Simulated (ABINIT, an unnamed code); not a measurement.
# Quasiparticle gap of KZnF3 (Pm-3m) in ABINIT, part 2 of 3

Aim: the G0W0 gap of KZnF3 (Pm-3m) on LDA, step by step.

ABINIT 10.8.3.22 (patched build); LDA and many-body steps on it, plane waves. Known limits of the many-body steps: not at the basis limit; d shell near the gap, gap tends to lie low; coarse k mesh.

So far. Step 2 (Ground state): The gap is indirect, with the least direct gap 1.70 eV higher.

## (3) Bands along the symmetry lines

Level of this step: DFT, LDA, plane waves, norm-conserving pseudopotentials (ABINIT).

The cheap functional maps the bands first; the places of the edges decide which points the dearer methods must see.

The input, run.abi:

```
acell 3*1.0 Angstrom
rprim 
  4.050000000000 0.000000000000 0.000000000000
  0.000000000000 4.050000000000 0.000000000000
  0.000000000000 0.000000000000 4.050000000000
ntypat 3
znucl 19 30 9
natom 5
typat 1 2 3 3 3
xred 
  0.000000000000 0.000000000000 0.000000000000
  0.500000000000 0.500000000000 0.500000000000
  0.500000000000 0.500000000000 0.000000000000
  0.000000000000 0.500000000000 0.500000000000
  0.500000000000 0.000000000000 0.500000000000
pp_dirpath "pseudos"
pseudos "K.upf, Zn.upf, F.upf"
ecut 36
iscf -2
irdden 1
kptopt 0
nkpt 50
kpt 
  0.00000000 0.00000000 0.00000000
  0.00000000 0.06250000 0.00000000
  0.00000000 0.12500000 0.00000000
  0.00000000 0.18750000 0.00000000
  0.00000000 0.25000000 0.00000000
  0.00000000 0.31250000 0.00000000
  0.00000000 0.37500000 0.00000000
  0.00000000 0.43750000 0.00000000
  0.00000000 0.50000000 0.00000000
  0.06250000 0.50000000 0.00000000
  0.12500000 0.50000000 0.00000000
  0.18750000 0.50000000 0.00000000
  0.25000000 0.50000000 0.00000000
  0.31250000 0.50000000 0.00000000
  0.37500000 0.50000000 0.00000000
  0.43750000 0.50000000 0.00000000
  0.50000000 0.50000000 0.00000000
  0.43750000 0.43750000 0.00000000
  0.37500000 0.37500000 0.00000000
  0.31250000 0.31250000 0.00000000
  0.25000000 0.25000000 0.00000000
  0.18750000 0.18750000 0.00000000
  0.12500000 0.12500000 0.00000000
  0.06250000 0.06250000 0.00000000
  0.00000000 0.00000000 0.00000000
  0.06250000 0.06250000 0.06250000
  0.12500000 0.12500000 0.12500000
  0.18750000 0.18750000 0.18750000
  0.25000000 0.25000000 0.25000000
  0.31250000 0.31250000 0.31250000
  0.37500000 0.37500000 0.37500000
  0.43750000 0.43750000 0.43750000
  0.50000000 0.50000000 0.50000000
  0.43750000 0.50000000 0.43750000
  0.37500000 0.50000000 0.37500000
  0.31250000 0.50000000 0.31250000
  0.25000000 0.50000000 0.25000000
  0.18750000 0.50000000 0.18750000
  0.12500000 0.50000000 0.12500000
  0.06250000 0.50000000 0.06250000
  0.00000000 0.50000000 0.00000000
  0.50000000 0.50000000 0.50000000
  0.50000000 0.50000000 0.43750000
  0.50000000 0.50000000 0.37500000
  0.50000000 0.50000000 0.31250000
  0.50000000 0.50000000 0.25000000
  0.50000000 0.50000000 0.18750000
  0.50000000 0.50000000 0.12500000
  0.50000000 0.50000000 0.06250000
  0.50000000 0.50000000 0.00000000
istwfk *1
nband 32
nbdbuf 2
tolwfr 1e-08
nstep 40
prtwf 0
prtvol 0
indata_prefix "in"
outdata_prefix "out"
tmpdata_prefix "tmp"
```

Run with:

```console
> abinit run.abi > log
```

Numbers of over 12 decimals in the logs are rounded to 6 here.

Output:

```text
.Version 10.8.3.22 of ABINIT. v10.8.2 released Aug 2026.

 Symmetries : space group Pm -3 m (#221); Bravais cP (primitive cubic)
[... echo of the input left out ...]
== DATASET  1 ==================================================================
-   mpi_nproc: 1, omp_nthreads: -1 (-1 if OMP is not activated)

--- !DatasetInfo
iteration_state: {dtset: 1, }
dimensions: {natom: 5, nkpt: 50, mband: 32, nsppol: 1, nspinor: 1, nspden: 1, mpw: 4680, }
cutoff_energies: {ecut:  36.0, pawecutdg:  -1.0, }
electrons: {nelect:   5.00000000E+01, charge:   0.00000000E+00, occopt:   1.00000000E+00, tsmear:   1.00000000E-02, }

 Real(R)+Recip(G) space primitive vectors, cartesian coordinates (Bohr,Bohr^-1):
 R(1)=  7.6533908  0.0000000  0.0000000  G(1)=  0.1306610  0.0000000  0.0000000
 R(2)=  0.0000000  7.6533908  0.0000000  G(2)=  0.0000000  0.1306610  0.0000000
 R(3)=  0.0000000  0.0000000  7.6533908  G(3)=  0.0000000  0.0000000  0.1306610
 Unit cell volume ucvol=  4.4829270E+02 bohr^3
 Angles (23,13,12)=  9.00000000E+01  9.00000000E+01  9.00000000E+01 degrees

 getcut: wavevector=  0.0000  0.0000  0.0000  ngfft=  45  45  45
         ecut(hartree)=     36.000   => boxcut(ratio)=   2.12854

--- Pseudopotential description ------------------------------------------------
- K Generated using ONCVPSP code by D. R. Hamann
- 19.00000   9.00000  180309                  znucl, zion, pspdat
12 -1012 2 -1 2170                            pspcod,pspxc,lmax,lloc,mmax
     nproj     2     2     2
  pspatm : epsatm=    8.21740868
         --- l  ekb(1:nproj) -->
             0   10.940065    0.829722
             1    4.437415    0.568178
             2   -3.386874   -1.066382
 pspatm: atomic psp has been read  and splines computed

- Zn Generated using ONCVPSP code by D. R. Hamann
- 30.00000  20.00000  180309                  znucl, zion, pspdat
12 -1012 2 -1 1296                            pspcod,pspxc,lmax,lloc,mmax
     nproj     2     2     2
  pspatm : epsatm=   26.73031766
         --- l  ekb(1:nproj) -->
[...]
pspatm: atomic psp has been read  and splines computed

- F Generated using ONCVPSP code by D. R. Hamann
-  9.00000   7.00000  201202                  znucl, zion, pspdat
12 -1012 2 -1 824                             pspcod,pspxc,lmax,lloc,mmax
     nproj     2     2     1
  pspatm : epsatm=    4.94580260
         --- l  ekb(1:nproj) -->
[...]
2   -2.364936
 pspatm: atomic psp has been read  and splines computed

--------------------------------------------------------------------------------

================================================================================
 prteigrs : about to open file out_EIG
 Non-SCF case, kpt    1 (  0.00000  0.00000  0.00000), residuals and eigenvalues=
  2.14E-09  3.57E-09  5.53E-09  7.03E-09  9.67E-09  7.64E-09  1.85E-09  4.55E-09
[...]
Non-SCF case, kpt   49 (  0.50000  0.50000  0.06250), residuals and eigenvalues=
[...]
4.8280E-01  4.8293E-01
 Non-SCF case, kpt   50 (  0.50000  0.50000  0.00000), residuals and eigenvalues=
[...]
-2.2606E-02 -2.2606E-02 -1.7788E-02 -4.7223E-03 -4.7223E-03  9.1371E-03
  5.7907E-02  3.5169E-01  4.2658E-01  4.2658E-01  4.2727E-01  4.7872E-01
  4.7873E-01  4.8613E-01

--- !ResultsGS
iteration_state: {dtset: 1, }
comment   : Summary of ground state results
lattice_vectors:
- [  7.6533908,   0.0000000,   0.0000000, ]
- [  0.0000000,   7.6533908,   0.0000000, ]
- [  0.0000000,   0.0000000,   7.6533908, ]
lattice_lengths: [   7.65339,    7.65339,    7.65339, ]
lattice_angles: [ 90.000,  90.000,  90.000, ] # degrees, (23, 13, 12)
lattice_volume:   4.4829270E+02
convergence: {deltae:  0.000E+00, res2:  0.000E+00, residm:  9.994E-09, diffor:  0.000E+00, }
etotal    :  -3.12792339E+02
entropy   :   0.00000000E+00
fermie    :   5.79883345E-02
cartesian_stress_tensor: null
pressure_GPa: null
xred      :
- [  0.0000E+00,   0.0000E+00,   0.0000E+00,  K]
- [  5.0000E-01,   5.0000E-01,   5.0000E-01, Zn]
- [  5.0000E-01,   5.0000E-01,   0.0000E+00,  F]
- [  0.0000E+00,   5.0000E-01,   5.0000E-01,  F]
- [  5.0000E-01,   0.0000E+00,   5.0000E-01,  F]
cartesian_forces: null
force_length_stats: {min: null, max: null, mean: null, }

 Integrated electronic density in atomic spheres:
 ------------------------------------------------
 Atom  Sphere_radius  Integrated_density
[...]
================================================================================

 ----iterations are completed or convergence reached----

 Mean square residual over all n,k,spin=   53.423E-10; max=  99.936E-10
 reduced coordinates (array xred) for    5 atoms
[...]
0.000000000000      0.500000000000      0.500000000000
       0.500000000000      0.000000000000      0.500000000000

 cartesian coordinates (angstrom) at end:
    1      0.000000     0.000000     0.000000
    2      2.025000     2.025000     2.025000
    3      2.025000     2.025000     0.000000
    4      0.000000     2.025000     2.025000
    5      2.025000     0.000000     2.025000
 length scales=  1.889726125908  1.889726125908  1.889726125908 bohr
              =  1.000000000000  1.000000000000  1.000000000000 angstroms
 prteigrs : about to open file out_EIG
 Eigenvalues (hartree) for nkpt=  50  k points:
 kpt#   1, nband= 32, wtk=  1.00000, kpt=  0.0000  0.0000  0.0000 (reduced coord)
[...]
kpt#   2, nband= 32, wtk=  1.00000, kpt=  0.0000  0.0625  0.0000 (reduced coord)
[...]
kpt#   3, nband= 32, wtk=  1.00000, kpt=  0.0000  0.1250  0.0000 (reduced coord)
[...]
kpt#  49, nband= 32, wtk=  1.00000, kpt=  0.5000  0.5000  0.0625 (reduced coord)
[...]
kpt#  50, nband= 32, wtk=  1.00000, kpt=  0.5000  0.5000  0.0000 (reduced coord)
[...]
-0.07461   -0.03679   -0.02261   -0.02261   -0.01779   -0.00472   -0.00472    0.00914
   0.05791    0.35169    0.42658    0.42658    0.42727    0.47872    0.47873    0.48613

== END DATASET(S) ==============================================================
================================================================================

 -outvars: echo values of variables after computation  --------
            nband          32
             nkpt          50
          spgroup         221
 [... the other variables as echoed above ...]

 Calculation completed.
```

Numbers from this step:

```yaml
gap: 3.736 eV
k_of_the_valence_top: 0.5, 0.5, 0.5
k_of_the_conduction_bottom: 0, 0, 0
least_direct_gap: 5.433 eV
```

The gap is 3.736 eV, as in the run before at this level.

Electronic bands along the path, in eV, zero at the top of the highest filled band:

```csv
point,band 22,band 23,band 24,band 25,band 26,band 27,band 28,band 29
Γ,-1.90,-1.70,-1.70,-1.70,3.74,8.63,8.63,9.20
X,-1.88,-1.63,-1.60,-1.60,6.52,8.18,9.61,11.07
M,-1.71,-1.71,-1.33,0.00,7.99,10.03,10.03,10.05
Γ,-1.90,-1.70,-1.70,-1.70,3.74,8.63,8.63,9.20
R,-1.31,-1.31,0.00,0.00,8.37,8.37,8.37,10.13
X,-1.88,-1.63,-1.60,-1.60,6.52,8.18,9.61,11.07
jump to R,-1.31,-1.31,0.00,0.00,8.37,8.37,8.37,10.13
M,-1.71,-1.71,-1.33,0.00,7.99,10.03,10.03,10.05
```

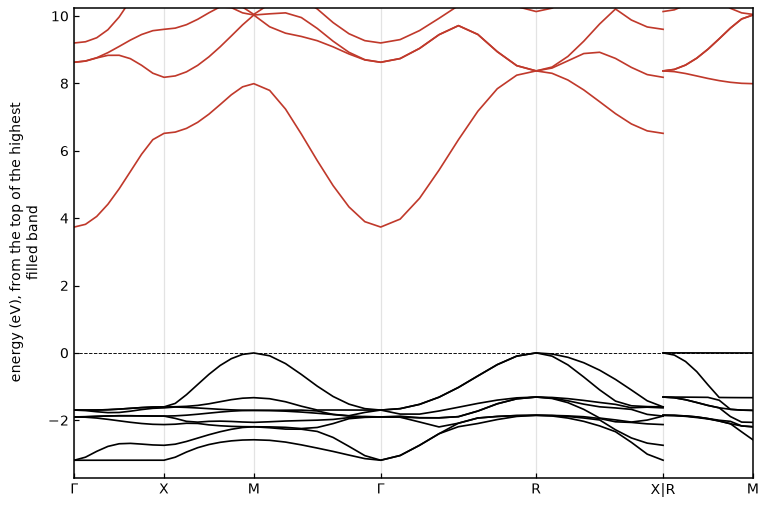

Electronic bands along the path; lines of filled and empty bands in two colours.

## (4) Empty states on the mesh, 2×2×2 mesh, 144 bands

The sums over transitions need many empty states on a uniform mesh; this step solves for them.

The input, run.abi:

```
acell 3*1.0 Angstrom
rprim 
  4.050000000000 0.000000000000 0.000000000000
  0.000000000000 4.050000000000 0.000000000000
  0.000000000000 0.000000000000 4.050000000000
ntypat 3
znucl 19 30 9
natom 5
typat 1 2 3 3 3
xred 
  0.000000000000 0.000000000000 0.000000000000
  0.500000000000 0.500000000000 0.500000000000
  0.500000000000 0.500000000000 0.000000000000
  0.000000000000 0.500000000000 0.500000000000
  0.500000000000 0.000000000000 0.500000000000
pp_dirpath "pseudos"
pseudos "K.upf, Zn.upf, F.upf"
ecut 36
ngkpt 2 2 2
nshiftk 1
shiftk 0 0 0
kptopt 1
chksymbreak 0
iscf -2
irdden 1
istwfk *1
nband 144
nbdbuf 12
tolwfr 1e-09
nstep 60
prtvol 0
indata_prefix "in"
outdata_prefix "out"
tmpdata_prefix "tmp"
```

Run with:

```console
> abinit run.abi > log
```

Output:

```text
.Version 10.8.3.22 of ABINIT. v10.8.2 released Aug 2026.

 Symmetries : space group Pm -3 m (#221); Bravais cP (primitive cubic)
[... echo of the input left out ...]
== DATASET  1 ==================================================================
-   mpi_nproc: 1, omp_nthreads: -1 (-1 if OMP is not activated)

--- !DatasetInfo
iteration_state: {dtset: 1, }
dimensions: {natom: 5, nkpt: 4, mband: 144, nsppol: 1, nspinor: 1, nspden: 1, mpw: 4680, }
cutoff_energies: {ecut:  36.0, pawecutdg:  -1.0, }
electrons: {nelect:   5.00000000E+01, charge:   0.00000000E+00, occopt:   1.00000000E+00, tsmear:   1.00000000E-02, }

 Real(R)+Recip(G) space primitive vectors, cartesian coordinates (Bohr,Bohr^-1):
 R(1)=  7.6533908  0.0000000  0.0000000  G(1)=  0.1306610  0.0000000  0.0000000
 R(2)=  0.0000000  7.6533908  0.0000000  G(2)=  0.0000000  0.1306610  0.0000000
 R(3)=  0.0000000  0.0000000  7.6533908  G(3)=  0.0000000  0.0000000  0.1306610
 Unit cell volume ucvol=  4.4829270E+02 bohr^3
 Angles (23,13,12)=  9.00000000E+01  9.00000000E+01  9.00000000E+01 degrees

 getcut: wavevector=  0.0000  0.0000  0.0000  ngfft=  45  45  45
         ecut(hartree)=     36.000   => boxcut(ratio)=   2.12854

--- Pseudopotential description ------------------------------------------------
- K Generated using ONCVPSP code by D. R. Hamann
- 19.00000   9.00000  180309                  znucl, zion, pspdat
12 -1012 2 -1 2170                            pspcod,pspxc,lmax,lloc,mmax
     nproj     2     2     2
  pspatm : epsatm=    8.21740868
         --- l  ekb(1:nproj) -->
             0   10.940065    0.829722
             1    4.437415    0.568178
             2   -3.386874   -1.066382
 pspatm: atomic psp has been read  and splines computed

- Zn Generated using ONCVPSP code by D. R. Hamann
- 30.00000  20.00000  180309                  znucl, zion, pspdat
12 -1012 2 -1 1296                            pspcod,pspxc,lmax,lloc,mmax
     nproj     2     2     2
  pspatm : epsatm=   26.73031766
         --- l  ekb(1:nproj) -->
[...]
pspatm: atomic psp has been read  and splines computed

- F Generated using ONCVPSP code by D. R. Hamann
-  9.00000   7.00000  201202                  znucl, zion, pspdat
12 -1012 2 -1 824                             pspcod,pspxc,lmax,lloc,mmax
     nproj     2     2     1
  pspatm : epsatm=    4.94580260
         --- l  ekb(1:nproj) -->
[...]
2   -2.364936
 pspatm: atomic psp has been read  and splines computed

--------------------------------------------------------------------------------

================================================================================
 prteigrs : about to open file out_EIG
 Non-SCF case, kpt    1 (  0.00000  0.00000  0.00000), residuals and eigenvalues=
  3.15E-10  1.07E-10  2.21E-10  6.10E-10  1.83E-10  1.17E-10  4.90E-11  1.14E-10
  9.27E-11  1.06E-10  8.54E-11  1.00E-10  1.35E-10  1.74E-10  9.59E-11  1.38E-10
  8.36E-10  1.35E-10  9.32E-10  8.26E-11  1.83E-10  1.56E-10  1.02E-10  2.29E-10
[...]
-4.4103E+00 -2.7429E+00 -2.7429E+00 -2.7429E+00 -9.1364E-01 -7.1437E-01
 -6.8987E-01 -6.8987E-01 -3.1435E-01 -3.1435E-01 -3.1435E-01 -9.1184E-02
 -9.1184E-02 -9.1184E-02 -7.2252E-02 -7.2252E-02 -7.2252E-02 -5.9117E-02
[...]
2.9284E+00  2.9284E+00  2.9404E+00  2.9404E+00  2.9404E+00  2.9739E+00
  2.9739E+00  2.9739E+00  3.0237E+00  3.0237E+00  3.0238E+00  3.0794E+00
 prteigrs : prtvol=0 or 1, do not print more k-points.

--- !ResultsGS
iteration_state: {dtset: 1, }
comment   : Summary of ground state results
lattice_vectors:
- [  7.6533908,   0.0000000,   0.0000000, ]
- [  0.0000000,   7.6533908,   0.0000000, ]
- [  0.0000000,   0.0000000,   7.6533908, ]
lattice_lengths: [   7.65339,    7.65339,    7.65339, ]
lattice_angles: [ 90.000,  90.000,  90.000, ] # degrees, (23, 13, 12)
lattice_volume:   4.4829270E+02
convergence: {deltae:  0.000E+00, res2:  0.000E+00, residm:  9.998E-10, diffor:  0.000E+00, }
etotal    :  -3.12792339E+02
entropy   :   0.00000000E+00
fermie    :   5.79883345E-02
cartesian_stress_tensor: null
pressure_GPa: null
xred      :
- [  0.0000E+00,   0.0000E+00,   0.0000E+00,  K]
- [  5.0000E-01,   5.0000E-01,   5.0000E-01, Zn]
- [  5.0000E-01,   5.0000E-01,   0.0000E+00,  F]
- [  0.0000E+00,   5.0000E-01,   5.0000E-01,  F]
- [  5.0000E-01,   0.0000E+00,   5.0000E-01,  F]
cartesian_forces: null
force_length_stats: {min: null, max: null, mean: null, }

 Integrated electronic density in atomic spheres:
 ------------------------------------------------
 Atom  Sphere_radius  Integrated_density
[...]
================================================================================

 ----iterations are completed or convergence reached----

 Mean square residual over all n,k,spin=   30.350E-11; max=  99.984E-11
 reduced coordinates (array xred) for    5 atoms
[...]
0.000000000000      0.500000000000      0.500000000000
       0.500000000000      0.000000000000      0.500000000000

 cartesian coordinates (angstrom) at end:
    1      0.000000     0.000000     0.000000
    2      2.025000     2.025000     2.025000
    3      2.025000     2.025000     0.000000
    4      0.000000     2.025000     2.025000
    5      2.025000     0.000000     2.025000
 length scales=  1.889726125908  1.889726125908  1.889726125908 bohr
              =  1.000000000000  1.000000000000  1.000000000000 angstroms
 prteigrs : about to open file out_EIG
 Eigenvalues (hartree) for nkpt=   4  k points:
 kpt#   1, nband=144, wtk=  0.12500, kpt=  0.0000  0.0000  0.0000 (reduced coord)
[...]
2.90376    2.90376    2.90376    2.92064    2.92845    2.92845    2.94036    2.94036
   2.94036    2.97393    2.97393    2.97393    3.02374    3.02374    3.02378    3.07942
 prteigrs : prtvol=0 or 1, do not print more k-points.

== END DATASET(S) ==============================================================
================================================================================

 -outvars: echo values of variables after computation  --------
            nband         144
             nkpt           4
          spgroup         221
 [... the other variables as echoed above ...]

 Calculation completed.
```

Numbers from this step:

| Property | Result |
| --- | --- |
| gap | 3.736 eV |
| k of the valence top | 0.5, 0.5, 0.5 |
| k of the conduction bottom | 0, 0, 0 |
| least direct gap | 5.433 eV |
| k points computed | 4 |
| lowest point of the top converged band, above the valence top | 73.1358 eV |

On this mesh the gap is 3.736 eV.

## (5) Screening, 2×2×2 mesh, 132 bands, screening to 176.9 eV

The RPA dielectric matrix is built and inverted for each q.

This step: RPA screening on LDA, plane waves, norm-conserving pseudopotentials.

run.abi: that of step 4 with these lines changed.

```diff
@@ -23,10 +23,11 @@
 chksymbreak 0
-iscf -2
-irdden 1
 istwfk *1
-nband 144
-nbdbuf 12
-tolwfr 1e-09
-nstep 60
-prtvol 0
+occopt 1
+irdwfk 1
+optdriver 3
+nband 132
+ecuteps 6.5
+inclvkb 2
+awtr 1
+symchi 1
 indata_prefix "in"
```

Run with:

```console
> abinit run.abi > log
```

Output:

```text
.Version 10.8.3.22 of ABINIT. v10.8.2 released Aug 2026.

 Symmetries : space group Pm -3 m (#221); Bravais cP (primitive cubic)
[... echo of the input left out ...]
== DATASET  1 ==================================================================
-   mpi_nproc: 1, omp_nthreads: -1 (-1 if OMP is not activated)

--- !DatasetInfo
iteration_state: {dtset: 1, }
dimensions: {natom: 5, nkpt: 4, mband: 132, nsppol: 1, nspinor: 1, nspden: 1, mpw: 4680, }
cutoff_energies: {ecut:  36.0, pawecutdg:  -1.0, }
electrons: {nelect:   5.00000000E+01, charge:   0.00000000E+00, occopt:   1.00000000E+00, tsmear:   1.00000000E-02, }

 SCREENING: Calculation of the susceptibility and dielectric matrices

 Based on a program developped by R.W. Godby, V. Olevano, G. Onida, and L. Reining.
 Incorporated in ABINIT by V. Olevano, G.-M. Rignanese, and M. Torrent.
.Using double precision arithmetic ; gwpc =  8

[... cell and pseudopotentials left out ...]
--------------------------------------------------------------------------------

 ==== K-mesh for the wavefunctions ====
 Number of points in the irreducible wedge :     4
[... list of points left out ...]
 Together with 48 symmetry operations and time-reversal symmetry
 yields     8 points in the full Brillouin Zone.

 ==== Q-mesh for the screening function ====
 Number of points in the irreducible wedge :     4
[... list of points left out ...]
 Together with 48 symmetry operations and time-reversal symmetry
 yields     8 points in the full Brillouin Zone.

 setmesh: FFT mesh size selected  =    30x   30x   30
          total number of points  =        27000

 vcoul_init : cutoff-mode = AUXILIARY_FUNCTION
 q-points for optical limit:   1
     1)      0.000010    0.000020    0.000030

- screening: taking advantage of time-reversal symmetry
- Maximum band index for partially occupied states nbvw = 25
- Remaining bands to be divided among processors   nbcw = 107
- Number of bands treated by each node ~107

 Number of electrons calculated from density =   50.0000; Expected =   50.0000
 average of density, n =  0.111534
 r_s =    1.2887
 omega_plasma =   32.2151 [eV]

 calculating chi0 at frequencies [eV] :
  1    0.000000E+00    0.000000E+00
  2    0.000000E+00    3.221512E+01

--------------------------------------------------------------------------------
  q-point number  1        q = ( 0.000000, 0.000000, 0.000000) [r.l.u.]
--------------------------------------------------------------------------------
[... chi0 elements left out ...]
 For q-point:  0.000010 0.000020 0.000030
  dielectric constant =   2.4267
  dielectric constant without local fields =   2.5827

  Average fulfillment of the sum rule on Im[epsilon] for q-point    1 :     44.72  [%]
[... wings left out ...]
  q-point number  2        q = ( 0.500000, 0.000000, 0.000000) [r.l.u.]
--------------------------------------------------------------------------------
[... chi0 elements left out ...]
  Average fulfillment of the sum rule on Im[epsilon] for q-point    2 :     50.37  [%]

 [... 2 further q-points ...]
```

Numbers from this step:

* ε∞ with local fields, on this mesh, along the program's q direction: 2.427
* the same without local fields: 2.583
* plasma frequency: 32.22 eV
* plane waves in the screening matrix: 365

Local fields lower ε∞ by 6 %. On a Γ-centred mesh this coarse the value itself is usually too large, while a short band sum pulls it down.

(Continued in part 3 of 3.)

[Paths, hosts, dates, memory and timing lines, banners, echoed tables and standing remarks are left out of the program output.]

[Logs are printed without paths, hosts, clocks, repeated set-up lines and the standing remarks that a program may print on its own settings, such as how far it seeks lower states.]

[Runs of the session that timed out or met a known fault of the program may be left out.]

[Hosts, paths, dates, database ids (printed as entryN), source tags and the programs' standing remarks are cut or masked in the printed files.]

[G0W0 gaps are taken among the corrected bands and points alone; a level outside them can change the order at an edge.]

[Where the unnamed code stands beside ABINIT at settings called matched, ABINIT's density can come from a denser mesh and the files from another edition; pairs whose starting gaps differed by over 0.03 eV were left out, so agreement reads better than it is.]
